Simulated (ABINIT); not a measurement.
System: CSO, space group R3m (No. 160).

Input of the run:
```
ndtset 3

pp_dirpath "./"
pseudos "S.upf, O.upf, C.upf"

acell 8.025677176 8.025677176 8.0256771845
rprim
     0.7649654228     0.4416529920     0.4687969034
    -0.7649654228     0.4416529920     0.4687969034
     0.0000000000    -0.8833059854     0.4687969029
ntypat 3
znucl 16 8 6
natom 3
typat 1 2 3
chkprim 0
chksymtnons 0
tolsym 1.0e-6
xred
   0.5373031300   0.5373031300   0.5373031300
   0.9940578900   0.9940578900   0.9940578900
   0.7988389800   0.7988389800   0.7988389800

ecut 42.0
ecutsm 0.5

ngkpt 6 6 6
nshiftk 1
shiftk 0.0 0.0 0.0

ixc -116133

nband 8
occopt 1

nstep 80
diemac 6.0

prteig 0
prtebands 0
prtwf 0
prtden 0
prtpot 0

kptopt1 1
tolvrs1 1.0e-15
prtwf1 1

iscf2 -3
rfelfd2 2
rfdir2 1 1 1
getwfk2 1
kptopt2 2
nqpt2 1
qpt2 0.0 0.0 0.0
tolwfr2 1.0e-18
prtwf2 1

rfelfd3 3
rfphon3 1
rfstrs3 3
rfatpol3 1 3
rfdir3 1 1 1
getwfk3 1
getddk3 2
kptopt3 2
nqpt3 1
qpt3 0.0 0.0 0.0
tolvrs3 1.0e-10
```

Launched with:
```bash
mpirun --bind-to none -np 4 abinit run.abi > log 2>&1
mrgddb < mrgddb.in > mrgddb.log 2>&1
anaddb anaddb.abi > anaddb.log 2>&1
```

Method: Born effective charges by linear response at the zone centre, in units of the proton charge, Cartesian axes of the given cell; plane-wave DFT, no spin polarisation (ABINIT 10.8.3). Level: PBEsol.

```json
{"setting": "k mesh", "value": "6×6×6"}
{"setting": "occupations", "value": "fixed"}
{"setting": "potentials", "value": "PseudoDojo NC SR PBEsol v0.4.1 standard"}
{"setting": "wave cutoff", "value": "1143 eV"}
{"setting": "program settings", "value": "cutoff over hint 1"}
```

Describe the result: the mean Born effective charge of each atom. The cases: S; O; C.

The largest in size is that of C, 1.19 e, and the charges add up to 0.00 e. C is the most anisotropic: its diagonal components run from 0.13 to 3.31 e.

```csv
atom,mean Born effective charge (e),Born charge xx (e),Born charge zz (e)
S,-0.29,0.049,-0.977
O,-0.90,-0.182,-2.333
C,1.19,0.134,3.310
```

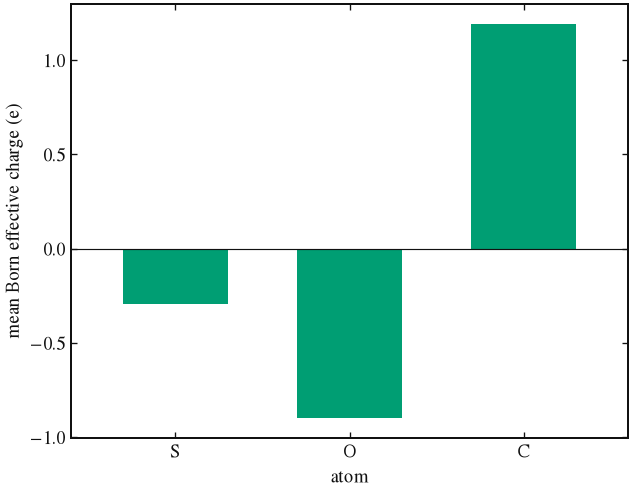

Time and hardware: the PBEsol elastic-constant run behind this (3 atoms in its input) took 12 min (wall time) on 4 MPI ranks of Arm Neoverse V1. The host was shared with other jobs, which can slow a run.
